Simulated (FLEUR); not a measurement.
## Magnetic state of MnFeAs from several starts

Does MnFeAs prefer parallel or opposed moments?

Method: LDA (VWN); all-electron FLAPW, Dirac cores, scalar-relativistic bands, in FLEUR MaX-R8.1.

## (1) Starting point

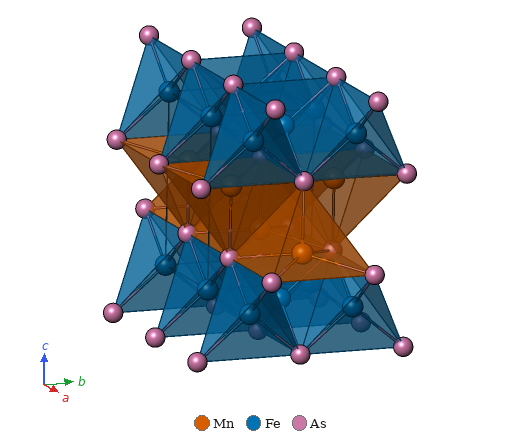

The cell as given, slightly off an axis (manganese orange, iron blue, arsenic pink). 2×1×1 cells are drawn. Some periodic images of atoms are drawn too.

Structure file:

```
Mn Fe As
1.0
     3.74290    0.00000    0.00000
     0.00000    3.74290    0.00000
     0.00000    0.00000    5.99470
Mn Fe As
2 2 2
Direct
  0.00000 0.50000 0.32930
  0.50000 0.00000 0.67070
  0.00000 0.00000 0.00000
  0.50000 0.50000 0.00000
  0.00000 0.50000 0.74600
  0.50000 0.00000 0.25400
```

## (2) Start 1: ferro ++++

The parallel start comes first: it shows whether parallel moments hold.

inpgen writes inp.xml from crystal.txt; cutoffs, mixing, functional, smearing and local orbitals are then set in the file. The k list default-1 (kpts.xml, not shown) is a Γ-centred 8×8×8 mesh; where the ranks do not divide the number of points, some are split in two of half the weight.

Input file inp.xml:

```
<?xml version="1.0" encoding="UTF-8" standalone="no"?>
<fleurInput fleurInputVersion="0.39">
   <comment>
      MnFeAs
   </comment>
   <calculationSetup>
      <cutoffs Kmax="3.69" Gmax="11.1" GmaxXC="11.1" numbands="0"/>
      <scfLoop itmax="90" minDistance="0.00002" maxIterBroyd="15" imix="Anderson" alpha="0.05" precondParam="0.0" spinf="2.0" sdNocoIR="T"/>
      <coreElectrons ctail="T" frcor="F" kcrel="0" coretail_lmax="0"/>
      <xcFunctional name="vwn" relativisticCorrections="F"/>
      <magnetism jspins="2"/>
      <soc l_soc="F" theta="0.0" phi="0.0" spav="F"/>
      <expertModes spex="0" secvar="F"/>
      <geometryOptimization l_f="F" forcealpha="1.0" forcemix="BFGS" epsdisp="0.00001" epsforce="0.00001"/>
      <ldaU l_linMix="F" mixParam="0.05" spinf="1.0"/>
   </calculationSetup>
   <cell>
      <bzIntegration valenceElectrons="92.0" mode="hist" fermiSmearingEnergy="0.00110248">
         <kPointListSelection listName="default-1"/>
         <xi:include xmlns:xi="http://www.w3.org/2001/XInclude" href="kpts.xml"> </xi:include>
      </bzIntegration>
      <xi:include xmlns:xi="http://www.w3.org/2001/XInclude" href="sym.xml"> </xi:include>
      <bulkLattice scale="1.0">
         <bravaisMatrix>
            <row-1>    7.0730559117653398     0.0000000000000000     0.0000000000000000</row-1>
            <row-2>    0.0000000000000000     7.0730559117653398     0.0000000000000000</row-2>
            <row-3>    0.0000000000000000     0.0000000000000000    11.3283411991396186</row-3>
         </bravaisMatrix>
      </bulkLattice>
   </cell>
   <atomSpecies>
      <species name="Manganese 3.502" element="Mn" atomicNumber="25">
         <mtSphere radius="2.38" gridPoints="787" logIncrement="0.015"/>
         <atomicCutoffs lmax="8" lnonsphr="6"/>
         <electronConfig flipSpins="F">
            <coreConfig>(1s1/2) (2s1/2) (2p1/2) (2p3/2)</coreConfig>
            <valenceConfig>(3s1/2) (3p1/2) (3p3/2) (4s1/2) (3d3/2) (3d5/2)</valenceConfig>
            <stateOccupation state="(3d3/2)" spinUp="1.251" spinDown="0.749"/>
            <stateOccupation state="(3d5/2)" spinUp="3.0" spinDown="0.0"/>
         </electronConfig>
         <energyParameters s="4" p="4" d="3" f="4"/>
         <lo type="SCLO" l="0" n="3" eDeriv="0"/>
         <lo type="SCLO" l="1" n="3" eDeriv="0"/>
      </species>
      <species name="Iron (Fe) 2.801" element="Fe" atomicNumber="26">
         <mtSphere radius="2.22" gridPoints="735" logIncrement="0.017"/>
         <atomicCutoffs lmax="8" lnonsphr="6"/>
         <electronConfig flipSpins="F">
            <coreConfig>(1s1/2) (2s1/2) (2p1/2) (2p3/2)</coreConfig>
            <valenceConfig>(3s1/2) (3p1/2) (3p3/2) (4s1/2) (3d3/2) (3d5/2)</valenceConfig>
            <stateOccupation state="(3d3/2)" spinUp="1.4005" spinDown="0.9995"/>
            <stateOccupation state="(3d5/2)" spinUp="3.0" spinDown="0.6"/>
         </electronConfig>
         <energyParameters s="4" p="4" d="3" f="4"/>
         <lo type="SCLO" l="0" n="3" eDeriv="0"/>
         <lo type="SCLO" l="1" n="3" eDeriv="0"/>
      </species>
      <species name="Arsenic (As)" element="As" atomicNumber="33">
         <mtSphere radius="2.22" gridPoints="735" logIncrement="0.017"/>
         <atomicCutoffs lmax="8" lnonsphr="6"/>
         <electronConfig flipSpins="F">
            <coreConfig>(1s1/2) (2s1/2) (2p1/2) (2p3/2) (3s1/2) (3p1/2) (3p3/2)</coreConfig>
            <valenceConfig>(4s1/2) (3d3/2) (3d5/2) (4p1/2) (4p3/2)</valenceConfig>
            <stateOccupation state="(4p1/2)" spinUp="0.500000" spinDown="0.500000"/>
            <stateOccupation state="(4p3/2)" spinUp="1.000000" spinDown="1.000000"/>
         </electronConfig>
         <energyParameters s="4" p="4" d="3" f="4"/>
      </species>
   </atomSpecies>
   <atomGroups>
      <atomGroup species="Manganese 3.502">
         <relPos label="                   1">-1.000/4.000 1.000/4.000 .3293000000</relPos>
         <relPos label="                   2">1.000/4.000 -1.000/4.000 -.3293000000</relPos>
         <force calculate="T" relaxXYZ="TTT"/>
      </atomGroup>
      <atomGroup species="Iron (Fe) 2.801">
         <relPos label="                   3">-1.000/4.000 -1.000/4.000 .0000000000</relPos>
         <relPos label="                   4">1.000/4.000 1.000/4.000 .0000000000</relPos>
         <force calculate="T" relaxXYZ="TTT"/>
      </atomGroup>
      <atomGroup species="Arsenic (As)">
         <relPos label="                   5">-1.000/4.000 1.000/4.000 -.2540000000</relPos>
         <relPos label="                   6">1.000/4.000 -1.000/4.000 .2540000000</relPos>
         <force calculate="T" relaxXYZ="TTT"/>
      </atomGroup>
   </atomGroups>
   <output dos="F" band="F" slice="F">
      <bandDOS minEnergy="-.5*Htr" maxEnergy="0.5*Htr" sigma="0.015" storeEVData="T"/>
      <plotting iplot="0" polar="F">
         <plot TwoD="T" vec1="  1.0  0.0  0.0" vec2="  0.0  1.0  0.0" vec3="  0.0  0.0  1.0" zero="  0.0  0.0  0.0" file="plot"/>
      </plotting>
      <moessbauerParams electricFieldGradient="F" isomerShift="F" coreHyperfine="F" valenceHyperfine="F"/>
   </output>
</fleurInput>
```

Input file crystal.txt:

```
MnFeAs
&input film=F cartesian=F /
3.74290000000  0.00000000000  0.00000000000
0.00000000000  3.74290000000  0.00000000000
0.00000000000  0.00000000000  5.99470000000
1.8897261246
1.0 1.0 1.0

6
25 0.00000000000  0.50000000000  0.32930000000 : 3.502
25 0.50000000000  0.00000000000  0.67070000000 : 3.502
26 0.00000000000  0.00000000000  0.00000000000 : 2.801
26 0.50000000000  0.50000000000  0.00000000000 : 2.801
33 0.00000000000  0.50000000000  0.74600000000
33 0.50000000000  0.00000000000  0.25400000000

&kpt div1=8 div2=8 div3=8 gamma=T /
```

On the command line:

```bash
$ OMP_NUM_THREADS=1 inpgen -f crystal.txt > inpgen.log  # inp.xml is then edited as shown
$ OMP_NUM_THREADS=1 mpirun -n 4 fleur_MPI > fleur.log
```

Log:

```text
Welcome to FLEUR        (www.flapw.de)
      MaX-Release 8.1          (www.max-centre.eu)

 ========== k-point set info ==========
 Selected k-point list: default-1
 k-point list type: mesh
 0 x 0 x 0
 Number of k points: 76

 ------------Calculation Setup---------------------------
 Number of MPI-tasks      :            4
 Number of PE/node        :            4
 Number of OMP-threads    :            1
 k-points in parallel     :            4
 pe's per k-point         :            1
 No of k-point loops      :           19
 Eigenvalue solver        :       lapack
 Number of basis functions:          528
 Approximate size of matrices (H+S) per k-point:         0.004 GB
 --------------------------------------------------------
 Iteration:     1   Distance:      29.70274657 me/bohr^3
 Iteration:     2   Distance:      14.79836141 me/bohr^3
 Iteration:     3   Distance:      13.58975961 me/bohr^3
 Iteration:     4   Distance:       9.92579186 me/bohr^3
 Iteration:     5   Distance:       8.96712096 me/bohr^3
 Iteration:     6   Distance:       5.38577123 me/bohr^3
 Iteration:     7   Distance:       5.27102779 me/bohr^3
 Iteration:     8   Distance:       5.58125445 me/bohr^3
 Iteration:     9   Distance:       6.32474815 me/bohr^3
 Iteration:    10   Distance:       6.48949224 me/bohr^3
[... 20 iterations left out ...]
 Iteration:    31   Distance:       0.00302154 me/bohr^3
 Iteration:    32   Distance:       0.00196011 me/bohr^3
 Iteration:    33   Distance:       0.00117334 me/bohr^3
 Iteration:    34   Distance:       0.00055194 me/bohr^3
 Iteration:    35   Distance:       0.00041649 me/bohr^3
 Iteration:    36   Distance:       0.00049331 me/bohr^3
 Iteration:    37   Distance:       0.00025547 me/bohr^3
 Iteration:    38   Distance:       0.00012407 me/bohr^3
 Iteration:    39   Distance:       0.00005859 me/bohr^3
 Iteration:    40   Distance:       0.00001767 me/bohr^3

 ********************************************************************
 Run finished successfully
 Stop message:
   all done
 ********************************************************************

--- out.xml (last complete iteration) ---
<iteration numberForCurrentRun="   40" overallNumber="   40">
         [... left out ...]
         <bandgap value="0.0020180957" units="eV"/>
         <sumValenceSingleParticleEnergies value="-67.7208431686" units="Htr"/>
         <FermiEnergy value="0.3523847440" units="Htr"/>
         <valenceDensity>
            <mtCharges spin="1">
               <mtCharge atomType="1" total="8.5144218" s="1.1527918" p="3.1409383" d="4.2075139" f="0.0108028"/>
               <mtCharge atomType="2" total="7.8347711" s="1.1414915" p="3.1560629" d="3.5241244" f="0.0106792"/>
               <mtCharge atomType="3" total="6.5231924" s="0.6379138" p="0.8555062" d="5.0132415" f="0.0130180"/>
            </mtCharges>
            <mtCharges spin="2">
               <mtCharge atomType="1" total="5.2596765" s="1.1304110" p="3.1299338" d="0.9869767" f="0.0101721"/>
               <mtCharge atomType="2" total="7.0167673" s="1.1451615" p="3.1635159" d="2.6965724" f="0.0095604"/>
               <mtCharge atomType="3" total="6.5829214" s="0.6327977" p="0.9288009" d="5.0090308" f="0.0100022"/>
            </mtCharges>
            <spinDependentCharge spin="1" total="50.0698852" interstitial="4.3251148" mtSpheres="45.7447704"/>
            <spinDependentCharge spin="2" total="41.9301148" interstitial="4.2113846" mtSpheres="37.7187302"/>
            <totalCharge value="92.0000000000"/>
         </valenceDensity>
         [... left out ...]
         <allElectronCharges>
            <spinDependentCharge spin="1" total="88.0698852" interstitial="4.3255355" mtSpheres="83.7443497"/>
            <spinDependentCharge spin="2" total="79.9301148" interstitial="4.2118063" mtSpheres="75.7183085"/>
            <totalCharge value="167.9999999858"/>
         </allElectronCharges>
         <magneticMomentsInMTSpheres units="muBohr">
            <globalMagMoment atomType="1" vec="0.00000   0.00000   3.25475"/>
            <localMagMoment atomType="1" vec="0.00000   0.00000   3.25475"/>
            <globalMagMoment atomType="2" vec="0.00000   0.00000   0.81800"/>
            <localMagMoment atomType="2" vec="0.00000   0.00000   0.81800"/>
            <globalMagMoment atomType="3" vec="0.00000   0.00000  -0.05973"/>
            <localMagMoment atomType="3" vec="0.00000   0.00000  -0.05973"/>
         </magneticMomentsInMTSpheres>
         <moessbauerParams unitsHFF="kG" unitsIS="e/bohr^3" unitsEFG="Htr/bohr^2">
         </moessbauerParams>
         <totalEnergy value="    -9370.4065668860" units="Htr">
            <sumOfEigenvalues value="    -5406.4015638805">
               <coreElectrons value="-5338.6807207119"/>
               <valenceElectrons value="-67.7208431686"/>
            </sumOfEigenvalues>
            <densityCoulombPotentialIntegral value="-14448.4209780885"/>
            <densityEffectivePotentialIntegral value="-14937.6014032309"/>
            <chargeDenXCDenIntegral value="-369.4665597491"/>
            <FockExchangeEnergyValence value="0.0000000000"/>
            <FockExchangeEnergyCore value="0.0000000000"/>
            <atomTypeDependentContributions atomType="1">
               <electronNucleiInteractionDifferentMTs value="2758.5054704448"/>
               <MadelungTerm value="-20.8750261998"/>
            </atomTypeDependentContributions>
            <atomTypeDependentContributions atomType="2">
               <electronNucleiInteractionDifferentMTs value="3037.2136493281"/>
               <MadelungTerm value="-21.1343587910"/>
            </atomTypeDependentContributions>
            <atomTypeDependentContributions atomType="3">
               <electronNucleiInteractionDifferentMTs value="5434.3182475891"/>
               <MadelungTerm value="-35.8826050902"/>
            </atomTypeDependentContributions>
            <tkbTimesEntropy value="0.0004726789"/>
            <freeEnergy value="-9370.4070395649"/>
            <extrapolationTo0K value="-9370.4068032254"/>
         </totalEnergy>
         <densityConvergence units="me/bohr^3">
            <chargeDensity spin="1" distance="0.0000097727"/>
            <chargeDensity spin="2" distance="0.0000124627"/>
            <overallChargeDensity distance="0.0000176718"/>
            <spinDensity distance="0.0000137608"/>
         </densityConvergence>
      </iteration>
```

Run time: 3.1 min. Hardware: 4 MPI ranks of Arm Neoverse V1, shared host; peak memory 0.3 GiB.

Spin moment in the muffin-tin sphere by atom:

```
atom  spin moment in the muffin-tin sphere (μB)
 Mn1                                       3.25
 Mn2                                       3.25
 Fe3                                       0.82
 Fe4                                       0.82
 As5                                      -0.06
 As6                                      -0.06
```

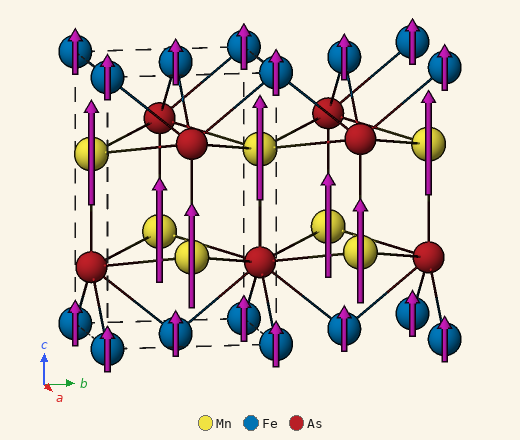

Spin moment in the muffin-tin sphere as arrows, the longest 3.25 μB. Up and down stand for the sign. Arrows give size and sign along the axis of quantisation, drawn up and down the page. Each arrow also spans its atom, so small moments look longer than they are. 1×2×1 cells are drawn. Some periodic images of atoms are drawn too.

Read from the output:

```yaml
free_energy: -254981.7652 eV
program_s_band_gap_on_this_mesh_in_a_metal_only_a_level_spacing: 0.002018 eV
magnetization: 8.140 μB
final_state: ferromagnetic, with opposed induced moments
```

After 40 cycles the largest moment stands at 3.25 μB.

## (3) Start 2: antiferro +-+-

An opposed order shows whether neighbours prefer unlike signs.

Changes to inp.xml since step 2:

```diff
@@ -44,2 +44,15 @@
       </species>
+      <species name="Manganese -3.502" element="Mn" atomicNumber="25">
+         <mtSphere radius="2.38" gridPoints="787" logIncrement="0.015"/>
+         <atomicCutoffs lmax="8" lnonsphr="6"/>
+         <electronConfig flipSpins="F">
+            <coreConfig>(1s1/2) (2s1/2) (2p1/2) (2p3/2)</coreConfig>
+            <valenceConfig>(3s1/2) (3p1/2) (3p3/2) (4s1/2) (3d3/2) (3d5/2)</valenceConfig>
+            <stateOccupation state="(3d3/2)" spinUp="0.749" spinDown="1.251"/>
+            <stateOccupation state="(3d5/2)" spinUp="0.0" spinDown="3.0"/>
+         </electronConfig>
+         <energyParameters s="4" p="4" d="3" f="4"/>
+         <lo type="SCLO" l="0" n="3" eDeriv="0"/>
+         <lo type="SCLO" l="1" n="3" eDeriv="0"/>
+      </species>
       <species name="Iron (Fe) 2.801" element="Fe" atomicNumber="26">
@@ -52,2 +65,15 @@
             <stateOccupation state="(3d5/2)" spinUp="3.0" spinDown="0.6"/>
+         </electronConfig>
+         <energyParameters s="4" p="4" d="3" f="4"/>
+         <lo type="SCLO" l="0" n="3" eDeriv="0"/>
+         <lo type="SCLO" l="1" n="3" eDeriv="0"/>
+      </species>
+      <species name="Iron (Fe) -2.801" element="Fe" atomicNumber="26">
+         <mtSphere radius="2.22" gridPoints="735" logIncrement="0.017"/>
+         <atomicCutoffs lmax="8" lnonsphr="6"/>
+         <electronConfig flipSpins="F">
+            <coreConfig>(1s1/2) (2s1/2) (2p1/2) (2p3/2)</coreConfig>
+            <valenceConfig>(3s1/2) (3p1/2) (3p3/2) (4s1/2) (3d3/2) (3d5/2)</valenceConfig>
+            <stateOccupation state="(3d3/2)" spinUp="0.9995" spinDown="1.4005"/>
+            <stateOccupation state="(3d5/2)" spinUp="0.6" spinDown="3.0"/>
          </electronConfig>
@@ -71,4 +97,7 @@
       <atomGroup species="Manganese 3.502">
-         <relPos label="                   1">-1.000/4.000 1.000/4.000 .3293000000</relPos>
-         <relPos label="                   2">1.000/4.000 -1.000/4.000 -.3293000000</relPos>
+         <relPos label="                   1">.0000000000 1.000/2.000 .3293000000</relPos>
+         <force calculate="T" relaxXYZ="TTT"/>
+      </atomGroup>
+      <atomGroup species="Manganese -3.502">
+         <relPos label="                   2">1.000/2.000 .0000000000 -.3293000000</relPos>
          <force calculate="T" relaxXYZ="TTT"/>
@@ -76,4 +105,7 @@
       <atomGroup species="Iron (Fe) 2.801">
-         <relPos label="                   3">-1.000/4.000 -1.000/4.000 .0000000000</relPos>
-         <relPos label="                   4">1.000/4.000 1.000/4.000 .0000000000</relPos>
+         <relPos label="                   3">.0000000000 .0000000000 .0000000000</relPos>
+         <force calculate="T" relaxXYZ="TTT"/>
+      </atomGroup>
+      <atomGroup species="Iron (Fe) -2.801">
+         <relPos label="                   4">1.000/2.000 1.000/2.000 .0000000000</relPos>
          <force calculate="T" relaxXYZ="TTT"/>
@@ -81,4 +113,7 @@
       <atomGroup species="Arsenic (As)">
-         <relPos label="                   5">-1.000/4.000 1.000/4.000 -.2540000000</relPos>
-         <relPos label="                   6">1.000/4.000 -1.000/4.000 .2540000000</relPos>
+         <relPos label="                   5">.0000000000 1.000/2.000 -.2540000000</relPos>
+         <force calculate="T" relaxXYZ="TTT"/>
+      </atomGroup>
+      <atomGroup species="Arsenic (As)">
+         <relPos label="                   6">1.000/2.000 .0000000000 .2540000000</relPos>
          <force calculate="T" relaxXYZ="TTT"/>
```

Changes to crystal.txt since step 2:

```diff
@@ -10,5 +10,5 @@
 25 0.00000000000  0.50000000000  0.32930000000 : 3.502
-25 0.50000000000  0.00000000000  0.67070000000 : 3.502
+25 0.50000000000  0.00000000000  0.67070000000 : -3.502
 26 0.00000000000  0.00000000000  0.00000000000 : 2.801
-26 0.50000000000  0.50000000000  0.00000000000 : 2.801
+26 0.50000000000  0.50000000000  0.00000000000 : -2.801
 33 0.00000000000  0.50000000000  0.74600000000
```

Log:

```text
[banner, memory and clock lines left out]
Welcome to FLEUR        (www.flapw.de)
      MaX-Release 8.1          (www.max-centre.eu)

 ========== k-point set info ==========
 Selected k-point list: default-1
 k-point list type: mesh
 0 x 0 x 0
 Number of k points: 128

 [... set-up left out ...]
 Iteration:     1   Distance:      27.10010125 me/bohr^3
 Iteration:     2   Distance:      13.58082866 me/bohr^3
 Iteration:     3   Distance:      13.56855682 me/bohr^3
 Iteration:     4   Distance:       8.33837540 me/bohr^3
 Iteration:     5   Distance:       8.37906700 me/bohr^3
 Iteration:     6   Distance:       4.37449083 me/bohr^3
 Iteration:     7   Distance:       4.27110250 me/bohr^3
 Iteration:     8   Distance:       3.79456794 me/bohr^3
[... lines left out ...]
[... 70 iterations left out ...]
[... lines left out ...]
 Iteration:    85   Distance:       0.00085826 me/bohr^3
 Iteration:    86   Distance:       0.00086855 me/bohr^3
 Iteration:    87   Distance:       0.00086129 me/bohr^3
 Iteration:    88   Distance:       0.00085800 me/bohr^3
 Iteration:    89   Distance:       0.00085723 me/bohr^3
 Iteration:    90   Distance:       0.00085806 me/bohr^3

 ********************************************************************
 Run finished successfully
 Stop message:
   all done
 ********************************************************************

--- out.xml (last complete iteration) ---
<iteration numberForCurrentRun="   90" overallNumber="   90">
         [... left out ...]
         <bandgap value="0.0000316389" units="eV"/>
         <sumValenceSingleParticleEnergies value="-67.7701775048" units="Htr"/>
         <FermiEnergy value="0.3577686529" units="Htr"/>
         [... left out ...]
         <magneticMomentsInMTSpheres units="muBohr">
            <globalMagMoment atomType="1" vec="0.00000   0.00000   3.28612"/>
            <globalMagMoment atomType="2" vec="0.00000   0.00000  -3.28611"/>
            <globalMagMoment atomType="3" vec="0.00000   0.00000   0.31572"/>
            <globalMagMoment atomType="4" vec="0.00000   0.00000  -0.31558"/>
            <globalMagMoment atomType="5" vec="0.00000   0.00000  -0.00621"/>
            <globalMagMoment atomType="6" vec="0.00000   0.00000   0.00621"/>
         </magneticMomentsInMTSpheres>
         [... left out ...]
         <totalEnergy value="    -9370.4058523969" units="Htr">
            <sumOfEigenvalues value="    -5406.4834776871">
               <coreElectrons value="-5338.7133001822"/>
               <valenceElectrons value="-67.7701775048"/>
            </sumOfEigenvalues>
         [... left out ...]
            <freeEnergy value="-9370.4068465976"/>
            <extrapolationTo0K value="-9370.4063494973"/>
         </totalEnergy>
         <densityConvergence units="me/bohr^3">
            <chargeDensity spin="1" distance="0.0004436117"/>
            <chargeDensity spin="2" distance="0.0004232110"/>
            <overallChargeDensity distance="0.0001246221"/>
            <spinDensity distance="0.0008580600"/>
         </densityConvergence>
      </iteration>
```

Elapsed: 25 min, on 4 MPI ranks; peak memory 0.56 GiB.

The run stopped without converging, so none of its numbers is a property of the system.

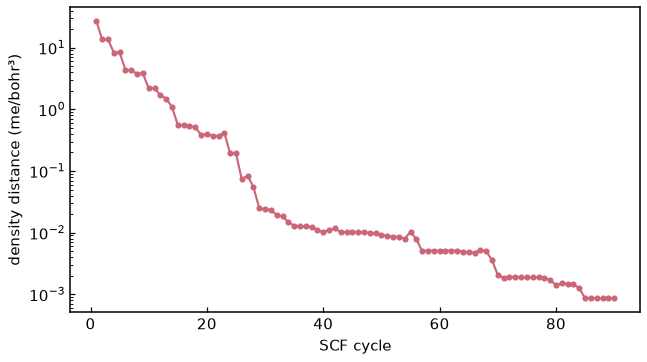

Distance of input and output densities by cycle.

After 90 cycles the density distance stands at 8.6e-4 me/bohr³, above the threshold of 2e-05.

(Part 1 of 3 ends here.)

[Logs and program files are shortened in this print: banners, set-up blocks, solver, clock and traceback lines can be left out without a mark of their own.]

[Logs are printed without paths, hosts, clocks, repeated set-up lines and the standing remarks that a program may print on its own settings, such as how far it seeks lower states.]

[Hosts, paths, dates, database ids (printed as entryN), source tags and the programs' standing remarks are cut or masked in the printed files.]

[Where a cell is said to come from a database of computed structures, the database is the Materials Project.]
